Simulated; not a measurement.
# O₃: single-point calculation

- system: O₃
- method: RKS r2SCAN/def2-SVP

Some settings of this run were made unusual or wrong on purpose. The geometry comes from this level: PBE-D4/def2-TZVP.

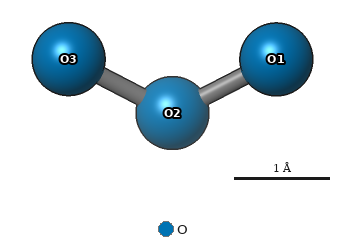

The structure (ball-and-stick view, seen at a tilt; atoms are numbered from 1 in the order of the input). Bond lengths as drawn: O–O 1.27 Å.

**Outcome**

| quantity | value |
| --- | --- |
| outcome | converged |
| total energy | −6100.6190 eV |
| SCF solution under orbital rotations | stable |
| hardware | 2 threads of Intel Xeon, 54 GiB of memory available, shared host |
| peak memory | 0.22 GiB |

**Diagnosis**

A setting was made wrong on purpose: grid. The program still converged; that alone doesn't make its numbers results for the intended system.

**Input file**
```yaml
crystal:
  periodic: [false, false, false]
  atoms:
    - {symbol: O, position_ang: [0.945504, -0.490708, 0.327845]}
    - {symbol: O, position_ang: [-0.238012, -0.022259, 0.363949]}
    - {symbol: O, position_ang: [-0.707492, 0.512977, -0.691784]}
basis:
  gaussian: {orbitals: def2-SVP, final_grid: {core_spheres: 1, valence_spheres: 1, degree: 3}}
hamiltonian: {xc: {name: r2SCAN}}
scf: {omitted_lower_state_checks: [starts]}
```

Command:
```bash
dft run in.yaml --threads 2 --pin off --events-out ev --progress --plain --max-ram 4352MiB
```

**The program's output**
```
Functional definition: r2SCAN
  name "r2SCAN"
  cite "Furness, Kaplan, Ning, Perdew & Sun, J. Phys. Chem. Lett. 11, 8208 (2020) doi:10.1021/acs.jpclett.0c02405"
  cite "Furness, Kaplan, Ning, Perdew & Sun, J. Phys. Chem. Lett. 11, 9248 (2020) doi:10.1021/acs.jpclett.0c03077"
  parent r2scan
  parameter k0 = 0.174
  parameter k1 = 0.065
  parameter a1 = 4.9479
  exchange = r2scan_x(k0 = k0, k1 = k1, a1 = a1)
  correlation = r2scan_c
these checks for a lower state are left out or cut short: starts
429 factors; their error is unknown
mean field evaluation 1: about -6122.2407 eV, gradient 5.0e1 eV
mean field evaluation 2: about -6105.4369 eV, gradient 1.1e2 eV
mean field evaluation 4: about -6126.1721 eV, gradient 2.0e0 eV
mean field evaluation 8: about -6100.1754 eV, gradient 7.0e0 eV
mean field evaluation 16: about -6100.5586 eV, gradient 4.9e0 eV
mean field -6100.61899545 eV, -224.1936129348 hartree, gradient 1.4e-5 eV, S^2 0.000000; 0 other end points of the search recorded, 0 dependent functions left out
reference -6100.61899546 eV, -224.1936129349 hartree; 12, 12 occupied and 30, 30 virtual orbitals, 429 factors
Total energy: -6100.61899546 eV, -224.1936129349 hartree
Checks for a lower state left out: starts
```

Timing: the run behind this (3 atoms in its input) took 0.25 s (wall time) on 2 threads of Intel Xeon 6975P-C. The machine was shared, so the time is rough. The program was a development build.
